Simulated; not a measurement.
# ε₂ of KTaO₃ by PBEsol, r²SCAN and LDA

KTaO₃ in the cubic space group Pm3̄m; a = 3.988 Å. The same cell was run with PBEsol, r²SCAN and LDA on 8 × 8 × 8 k-points with the bands interpolated in between, from independent transitions between the bands. The plot shows ε₂.

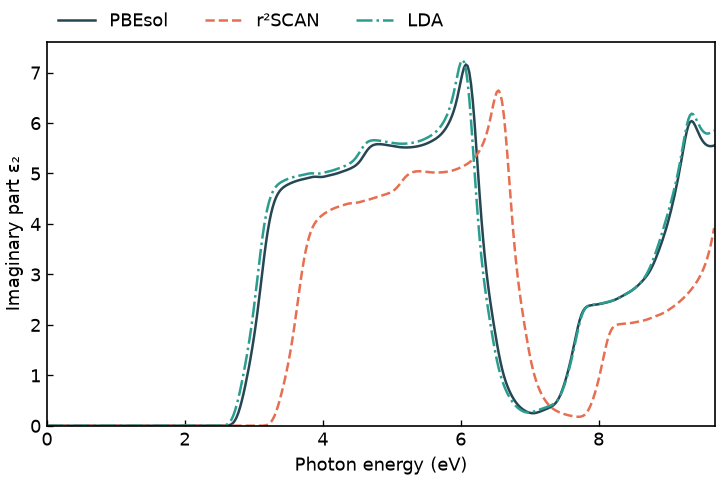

| functional | smallest vertical gap (eV) | ε∞ | one peak of ε₂ (eV) |
| --- | --- | --- | --- |
| PBEsol | 2.77 | 5.59 | 6.1 |
| r²SCAN | 3.30 | 4.89 | 6.5 |
| LDA | 2.71 | 5.68 | 6.0 |

r²SCAN opens the widest vertical gap, 3.30 eV, 0.59 eV more than LDA, and has the lowest ε∞. Moved up by 0.55 eV, the curve of LDA stays within 15 % of the tallest peak from that of r²SCAN. The attraction between electron and hole is left out; it would move strength to lower energies. Local fields are left out. With PBEsol the smallest gap of all, 2.14 eV, is indirect; the weak absorption that sets in there needs phonons and is missing here. All of these functionals as a rule give too small a gap. Spin–orbit coupling, sizeable for Ta, isn't included.

Unless a measurement is named, the values are calculated.

What the underlying runs cost (SCF, optical response and bands, KTaO3, 5 atoms, k-mesh 6×6×6, dense mesh 8×8×8), all on 4 threads of AMD EPYC (Zen 3), shared host:

| level | cutoff | wall time |
| --- | --- | --- |
| PBEsol | 420 eV | 29 s |
| LDA | 420 eV | 30 s |
| r2SCAN | 500 eV | 46 s |
